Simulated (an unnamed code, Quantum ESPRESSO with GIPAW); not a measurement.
# Shieldings and field gradients in Li3AlF6

The task is to compute the NMR parameters of Li3AlF6 site by site.

Method: DFT, PBEsol, plane-wave PAW (pslibrary 1.0.0 recipes), scalar-relativistic, GIPAW; a patched development version of the program, in Quantum ESPRESSO with GIPAW 8.0dev (patched build).

**1. Starting point**

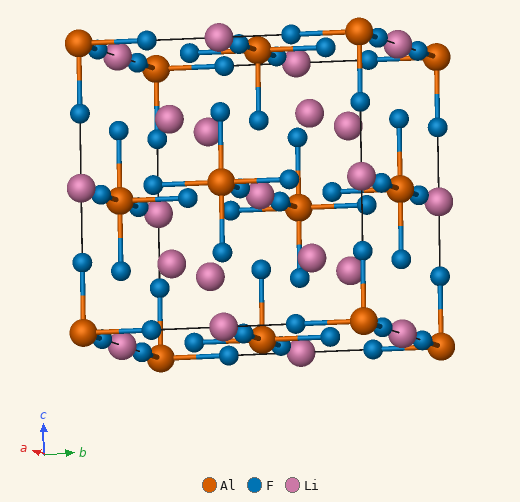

Start, viewed slightly off an axis; aluminium orange, fluorine blue, lithium pink. This picture shows the conventional cell, with its axes. Some periodic images of atoms are drawn too.

Structure file:

```cif
data_structure
_symmetry_space_group_name_H-M 'Fm-3m'
_symmetry_Int_Tables_number 225
_cell_length_a 7.3689
_cell_length_b 7.3689
_cell_length_c 7.3689
_cell_angle_alpha 90.000
_cell_angle_beta 90.000
_cell_angle_gamma 90.000
_cell_volume 400.13
loop_
_atom_site_label
_atom_site_type_symbol
_atom_site_symmetry_multiplicity
_atom_site_Wyckoff_symbol
_atom_site_fract_x
_atom_site_fract_y
_atom_site_fract_z
_atom_site_occupancy
Al1 Al 4 a 0.00000 0.00000 0.00000 1
F1 F 24 e 0.24259 0.00000 0.00000 1
Li1 Li 4 b 0.50000 0.00000 0.00000 1
Li2 Li 8 c 0.25000 0.25000 0.75000 1
```

The cell is a computed entry of the Materials Project; it need not be the form that is stable at ambient conditions.

This structure had its atoms relaxed beforehand (DFT, PBEsol, plane-wave PAW (pslibrary 1.0.0 recipes), Quantum ESPRESSO with GIPAW), starting from the database entry, since shieldings follow bond lengths closely.

**2. The SCF step**

The shielding is a linear response of the occupied states, which this run provides. It is converged far beyond what an energy needs, since the response uses the wavefunctions themselves. No empty states are asked for: the response is solved without them. The mesh has a spacing of 0.50 Å⁻¹ at most. The PAW files were made with ld1.x from the pslibrary 1.0.0 recipes, with GIPAW reconstruction switched on (the recipe of F slightly mended, as the packaged one fails to give a sound file).

scf.in reads:

```
&control
  calculation = 'scf'
  prefix = 'x'
  outdir = './tmp/'
  pseudo_dir = './'
/
&system
  ibrav = 0
  nat = 10
  ntyp = 3
  ecutwfc = 55
  ecutrho = 330
  nbnd = 27
/
&electrons
  conv_thr = 1.0d-10
  mixing_beta = 0.7
  electron_maxstep = 100
/
ATOMIC_SPECIES
  Al 26.982 Al.pbesol-n-kjpaw_psl.1.0.0-gipaw.UPF
  F 18.998 F.pbesol-n-kjpaw_psl.1.0.0-gipaw.UPF
  Li 6.940 Li.pbesol-sl-kjpaw_psl.1.0.0-gipaw.UPF
CELL_PARAMETERS angstrom
  0.00000000 3.68442785 3.68442785
  3.68442785 0.00000000 3.68442785
  3.68442785 3.68442785 0.00000000
ATOMIC_POSITIONS crystal
  Al -0.00000000 0.00000000 0.00000000
  F 0.75741216 0.24258784 0.24258784
  F 0.75741216 0.24258784 0.75741216
  F 0.24258784 0.75741216 0.24258784
  F 0.75741216 0.75741216 0.24258784
  F 0.24258784 0.75741216 0.75741216
  F 0.24258784 0.24258784 0.75741216
  Li 0.50000000 0.50000000 0.50000000
  Li 0.75000000 0.75000000 0.75000000
  Li 0.25000000 0.25000000 0.25000000
K_POINTS automatic
  3 3 3 0 0 0
```

Started as:

```bash
$ mpirun -np 4 pw.x -nk 4 -in scf.in > scf.out
```

The program printed:

```text
using ibrav=0 with symmetry is DISCOURAGED, use correct ibrav instead

     bravais-lattice index     =            0
     lattice parameter (alat)  =       9.8465  a.u.
     unit-cell volume          =     675.0513 (a.u.)^3
     number of atoms/cell      =           10
     number of atomic types    =            3
     number of electrons       =        54.00
     number of Kohn-Sham states=           27
     kinetic-energy cutoff     =      55.0000  Ry
     charge density cutoff     =     330.0000  Ry
     scf convergence threshold =      1.0E-10
     mixing beta               =       0.7000
     number of iterations used =            8  plain     mixing
     Exchange-correlation= SLA-PW-PSX-PSC
                           (   1   4  10   8   0   0   0)
[...]
Al                3.00    26.98200     Al( 1.00)
     F                 7.00    18.99800     F ( 1.00)
     Li                3.00     6.94000     Li( 1.00)

     48 Sym. Ops., with inversion, found
[...]
number of k points=     4
[...]
Dense  grid:    68681 G-vectors     FFT dimensions: (  60,  60,  60)

     Smooth grid:    37309 G-vectors     FFT dimensions: (  48,  48,  48)

     Check: negative core charge=   -0.000003

     Initial potential from superposition of free atoms

     starting charge      53.9834, renormalised to      54.0000
     Starting wfcs are   43 randomized atomic wfcs

     Self-consistent Calculation

     iteration #  1     ecut=    55.00 Ry     beta= 0.70
     Davidson diagonalization with overlap
     ethr =  1.00E-02,  avg # of iterations =  2.0

     total energy              =    -436.79787445 Ry
     estimated scf accuracy    <       0.86996373 Ry

     iteration #  2     ecut=    55.00 Ry     beta= 0.70
     Davidson diagonalization with overlap
     ethr =  1.61E-03,  avg # of iterations =  2.8

     total energy              =    -437.07053045 Ry
     estimated scf accuracy    <       0.59110980 Ry

     iteration #  3     ecut=    55.00 Ry     beta= 0.70
     Davidson diagonalization with overlap
     ethr =  1.09E-03,  avg # of iterations =  2.0

     total energy              =    -437.17814899 Ry
     estimated scf accuracy    <       0.00435794 Ry

[...]
total energy              =    -437.18255391 Ry
[...]
iteration # 14     ecut=    55.00 Ry     beta= 0.70
     Davidson diagonalization with overlap
     ethr =  2.35E-12,  avg # of iterations =  4.0

     total energy              =    -437.18255391 Ry
     estimated scf accuracy    <          1.3E-10 Ry

     iteration # 15     ecut=    55.00 Ry     beta= 0.70
     Davidson diagonalization with overlap
     ethr =  2.37E-13,  avg # of iterations =  2.0

     End of self-consistent calculation
     [one-electron energies left out]

!    total energy              =    -437.18255391 Ry
     total all-electron energy =     -1725.928310 Ry
     estimated scf accuracy    <          1.8E-11 Ry

     The total energy is the sum of the following terms:
     one-electron contribution =    -169.08435153 Ry
     hartree contribution      =     111.86095669 Ry
     xc contribution           =     -70.46814318 Ry
     ewald contribution        =    -211.79009530 Ry
     one-center paw contrib.   =     -97.70092059 Ry

     convergence has been achieved in  15 iterations
[...]
JOB DONE.
```

Elapsed: 14 s, on 4 MPI ranks of Arm Neoverse V1, shared host; peak memory 0.63 GiB; 56 s of CPU time.

It converged in 15 cycles to an estimated accuracy of 2e-11 Ry, on 4 irreducible k-points.

**3. GIPAW: job nmr**

A uniform field breaks periodicity, so gipaw.x applies it as a wave of small q and takes the limit. It solves for the first-order states, builds the induced current and gets the field at each nucleus by Biot–Savart; the PAW spheres add what the smooth waves miss near the nuclei. pawproj makes the reconstruction use the PAW data sets' own projectors.

nmr.in reads:

```
&inputgipaw
  job = 'nmr'
  prefix = 'x'
  tmp_dir = './tmp/'
  restart_mode = 'from_scratch'
  verbosity = 'low'
  q_gipaw = 0.01
  spline_ps = .true.
  conv_threshold = 1.0d-11
  use_nmr_macroscopic_shape = .false.
  pawproj(1) = .true.
  pawproj(2) = .true.
  pawproj(3) = .true.
/
```

Started as:

```bash
$ mpirun -np 4 gipaw.x -in nmr.in > nmr.out
```

The program printed:

```text
[banner, memory and clock lines left out]
[a note of our patched build left out]

     Parallelizing q-star over 1 images

     IMPORTANT: XC functional enforced from input :
     Exchange-correlation= PBESOL
                           (   1   4  10   8   0   0   0)
     Any further DFT definition will be discarded
     Please, verify this is what you really want

     Check: negative core charge=   -0.000003
[...]
alpha_pv=     85.5190 eV

     spline_ps is .false., expect some extrapolation errors

     q-space interpolation up to    66.00 Rydberg

     GIPAW job: nmr
     NMR macroscopic correction: no
[...]
Computing the magnetic susceptibility     isolve=0    ethr=  0.1000E-10
     Starting from scratch
     k-point #    1 of     4      pool #  1    cpu time:       1.0
[...]
End of magnetic susceptibility calculation

     f-sum rule (1st term):
           -42.4490         -0.0000         -0.0000
            -0.0000        -42.4490         -0.0000
            -0.0000         -0.0000        -42.4490

     f-sum rule (2nd term):
            -2.1572          0.0000          0.0000
             0.0000         -2.1572          0.0000
             0.0000          0.0000         -2.1572

     f-sum rule (should be   -44.5848):
           -44.6062         -0.0000         -0.0000
            -0.0000        -44.6062         -0.0000
            -0.0000         -0.0000        -44.6062

[... susceptibilities left out ...]
     Contributions to the NMR chemical shifts: -------------------------------

     Macroscopic shape contribution in ppm:                    0.00
             0.0000          0.0000          0.0000
             0.0000          0.0000          0.0000
             0.0000          0.0000          0.0000

     Core contribution in ppm:

     Atom  1  Al  pos: (  0.000000  0.000000  0.000000)  core sigma:         765.91
     Atom  2  F   pos: (  0.343071  0.707107  0.707107)  core sigma:         305.83
     Atom  3  F   pos: (  0.707107  1.071143  0.707107)  core sigma:         305.83
     Atom  4  F   pos: (  0.707107  0.343071  0.707107)  core sigma:         305.83
     Atom  5  F   pos: (  0.707107  0.707107  1.071143)  core sigma:         305.83
     Atom  6  F   pos: (  1.071143  0.707107  0.707107)  core sigma:         305.83
     Atom  7  F   pos: (  0.707107  0.707107  0.343071)  core sigma:         305.83
     Atom  8  Li  pos: (  0.707107  0.707107  0.707107)  core sigma:           0.00
     Atom  9  Li  pos: (  1.060660  1.060660  1.060660)  core sigma:           0.00
     Atom 10  Li  pos: (  0.353553  0.353553  0.353553)  core sigma:           0.00

     Bare contribution in ppm:

     Atom  1  Al  pos: (  0.000000  0.000000  0.000000)  bare sigma:         -17.52
[...]
Atom  2  F   pos: (  0.343071  0.707107  0.707107)  bare sigma:          95.04
[...]
Atom  3  F   pos: (  0.707107  1.071143  0.707107)  bare sigma:          95.04
[...]
Atom  4  F   pos: (  0.707107  0.343071  0.707107)  bare sigma:          95.04
[...]
Atom  5  F   pos: (  0.707107  0.707107  1.071143)  bare sigma:          95.04
[...]
Atom  6  F   pos: (  1.071143  0.707107  0.707107)  bare sigma:          95.04
[...]
Atom  7  F   pos: (  0.707107  0.707107  0.343071)  bare sigma:          95.04
[...]
Atom  8  Li  pos: (  0.707107  0.707107  0.707107)  bare sigma:          13.67
[...]
Atom  9  Li  pos: (  1.060660  1.060660  1.060660)  bare sigma:          12.98
[...]
Atom 10  Li  pos: (  0.353553  0.353553  0.353553)  bare sigma:          12.98
[...]
Diamagnetic contribution in ppm:

     Atom  1  Al  pos: (  0.000000  0.000000  0.000000)  dia sigma:           2.29
[...]
Atom  2  F   pos: (  0.343071  0.707107  0.707107)  dia sigma:          43.42
[...]
Atom  3  F   pos: (  0.707107  1.071143  0.707107)  dia sigma:          43.42
[...]
Atom  4  F   pos: (  0.707107  0.343071  0.707107)  dia sigma:          43.42
[...]
Atom  5  F   pos: (  0.707107  0.707107  1.071143)  dia sigma:          43.42
[...]
Atom  6  F   pos: (  1.071143  0.707107  0.707107)  dia sigma:          43.42
[...]
Atom  7  F   pos: (  0.707107  0.707107  0.343071)  dia sigma:          43.42
[...]
Atom  8  Li  pos: (  0.707107  0.707107  0.707107)  dia sigma:          69.52
[...]
Atom  9  Li  pos: (  1.060660  1.060660  1.060660)  dia sigma:          72.06
[...]
Atom 10  Li  pos: (  0.353553  0.353553  0.353553)  dia sigma:          72.06
[...]
Paramagnetic contribution in ppm:

     Atom  1  Al  pos: (  0.000000  0.000000  0.000000)  para sigma:        -204.42
[...]
Atom  2  F   pos: (  0.343071  0.707107  0.707107)  para sigma:         175.02
[...]
Atom  3  F   pos: (  0.707107  1.071143  0.707107)  para sigma:         175.02
[...]
Atom  4  F   pos: (  0.707107  0.343071  0.707107)  para sigma:         175.02
[...]
Atom  5  F   pos: (  0.707107  0.707107  1.071143)  para sigma:         175.02
[...]
Atom  6  F   pos: (  1.071143  0.707107  0.707107)  para sigma:         175.02
[...]
Atom  7  F   pos: (  0.707107  0.707107  0.343071)  para sigma:         175.02
[...]
Atom  8  Li  pos: (  0.707107  0.707107  0.707107)  para sigma:          -1.60
[...]
Atom  9  Li  pos: (  1.060660  1.060660  1.060660)  para sigma:          -0.55
[...]
Atom 10  Li  pos: (  0.353553  0.353553  0.353553)  para sigma:          -0.55
[...]
Paramagnetic US occ-occ contribution in ppm:

     Atom  1  Al  pos: (  0.000000  0.000000  0.000000)  para_oo sigma:          -2.23
[...]
Atom  2  F   pos: (  0.343071  0.707107  0.707107)  para_oo sigma:          -1.42
[...]
Atom  3  F   pos: (  0.707107  1.071143  0.707107)  para_oo sigma:          -1.42
[...]
Atom  4  F   pos: (  0.707107  0.343071  0.707107)  para_oo sigma:          -1.42
[...]
Atom  5  F   pos: (  0.707107  0.707107  1.071143)  para_oo sigma:          -1.42
[...]
Atom  6  F   pos: (  1.071143  0.707107  0.707107)  para_oo sigma:          -1.42
[...]
Atom  7  F   pos: (  0.707107  0.707107  0.343071)  para_oo sigma:          -1.42
[...]
Atom  8  Li  pos: (  0.707107  0.707107  0.707107)  para_oo sigma:          -0.01
[...]
Atom  9  Li  pos: (  1.060660  1.060660  1.060660)  para_oo sigma:          -0.00
[...]
Atom 10  Li  pos: (  0.353553  0.353553  0.353553)  para_oo sigma:          -0.00
[...]
Paramagnetic US L_R Q_R contribution in ppm:

     Atom  1  Al  pos: (  0.000000  0.000000  0.000000)  para_lq sigma:          -8.13
[...]
Atom  2  F   pos: (  0.343071  0.707107  0.707107)  para_lq sigma:        -303.00
[...]
Atom  3  F   pos: (  0.707107  1.071143  0.707107)  para_lq sigma:        -303.00
[...]
Atom  4  F   pos: (  0.707107  0.343071  0.707107)  para_lq sigma:        -303.00
[...]
Atom  5  F   pos: (  0.707107  0.707107  1.071143)  para_lq sigma:        -303.00
[...]
Atom  6  F   pos: (  1.071143  0.707107  0.707107)  para_lq sigma:        -303.00
[...]
Atom  7  F   pos: (  0.707107  0.707107  0.343071)  para_lq sigma:        -303.00
[...]
Atom  8  Li  pos: (  0.707107  0.707107  0.707107)  para_lq sigma:          -0.24
[...]
Atom  9  Li  pos: (  1.060660  1.060660  1.060660)  para_lq sigma:          -0.06
[...]
Atom 10  Li  pos: (  0.353553  0.353553  0.353553)  para_lq sigma:          -0.06
[...]
Total NMR chemical shifts in ppm: ---------------------------------------
     (adopting the Simpson convention for anisotropy and asymmetry)-----------

     Atom  1  Al  pos: (  0.000000  0.000000  0.000000)  Total sigma:         535.91
           535.9078         -0.0000         -0.0000
            -0.0000        535.9078         -0.0000
            -0.0000         -0.0000        535.9078

     Al      1    anisotropy:      0.00    eta:    0.0000
[...]
Atom  2  F   pos: (  0.343071  0.707107  0.707107)  Total sigma:         314.89
           345.2064         -0.0000          0.0000
            -0.0000        299.7393          0.0000
             0.0000         -0.0000        299.7393

     F       2    anisotropy:     45.47    eta:    0.0000
[...]
Atom  3  F   pos: (  0.707107  1.071143  0.707107)  Total sigma:         314.89
[... its tensor is left out ...]
     Atom  4  F   pos: (  0.707107  0.343071  0.707107)  Total sigma:         314.89
[... its tensor is left out ...]
     Atom  5  F   pos: (  0.707107  0.707107  1.071143)  Total sigma:         314.89
[... its tensor is left out ...]
     Atom  6  F   pos: (  1.071143  0.707107  0.707107)  Total sigma:         314.89
[... its tensor is left out ...]
     Atom  7  F   pos: (  0.707107  0.707107  0.343071)  Total sigma:         314.89
[... its tensor is left out ...]
     Atom  8  Li  pos: (  0.707107  0.707107  0.707107)  Total sigma:          81.33
            81.3338          0.0000          0.0000
             0.0000         81.3338          0.0000
             0.0000          0.0000         81.3338

     Li      8    anisotropy:      0.00    eta:    0.0000
[...]
Atom  9  Li  pos: (  1.060660  1.060660  1.060660)  Total sigma:          84.44
            84.4360         -0.0000          0.0000
            -0.0000         84.4360         -0.0000
             0.0000         -0.0000         84.4360

     Li      9    anisotropy:      0.00    eta:    0.0000
[...]
Atom 10  Li  pos: (  0.353553  0.353553  0.353553)  Total sigma:          84.44
[... its tensor is left out ...]
```

Run time: 88 s. Hardware: 4 MPI ranks; peak memory 0.45 GiB; 5.9 min of CPU time.

The f-sum rule is met to 0.021 of 44.6 (0.05 %). Converged shieldings require that this miss be small, but a small miss does not prove them.

From the symmetric part of each tensor, with principal values σ11 ≤ σ22 ≤ σ33: σ_iso is their mean, the span is σ33 − σ11 and the skew 3(σ_iso − σ22)/span. (gipaw.x prints an anisotropy in another convention.)

```csv
site,atom no.,atoms in cell,σ_iso (ppm),span (ppm),skew
Al,1,1,535.9,0.0,-
F,2,6,314.9,45.5,1.00
Li(1),8,1,81.33,0.00,-
Li(2),9,2,84.44,0.00,-
```

The macroscopic shape term is switched off. For a spherical sample the valence susceptibility of this run would add about 7 ppm to every site, a rough estimate, since the susceptibility converges slowly and lacks part of the PAW terms. Differences within the crystal don't depend on it, but shieldings of different compounds can't be compared to better than a few ppm without it.

Al, Li(1) and Li(2) sit on cubic site symmetry, where the tensor must be isotropic. An axis of order three or more runs through F, so two principal values coincide and the skew is ±1. In this run the largest span is that of F (site symmetry 4mm), with principal values 299.7, 299.7 and 345.2 ppm.

The quadrupolar nuclei (7Li and 27Al) sit on sites where the field gradient vanishes by symmetry, so they have no quadrupolar coupling.

(Part 1 of 2 ends here.)

[Banner, clock, file and message-heading lines were taken out of the pw.x and gipaw.x logs.]

[Logs are printed without paths, hosts, clocks, repeated set-up lines and the standing remarks that a program may print on its own settings, such as how far it seeks lower states.]

[Hosts, paths, dates, database ids (printed as entryN), source tags and the programs' standing remarks are cut or masked in the printed files.]

[Where no reference line passes its bar on scatter, no shift is given, so a measured shift of this compound may stand uncompared.]
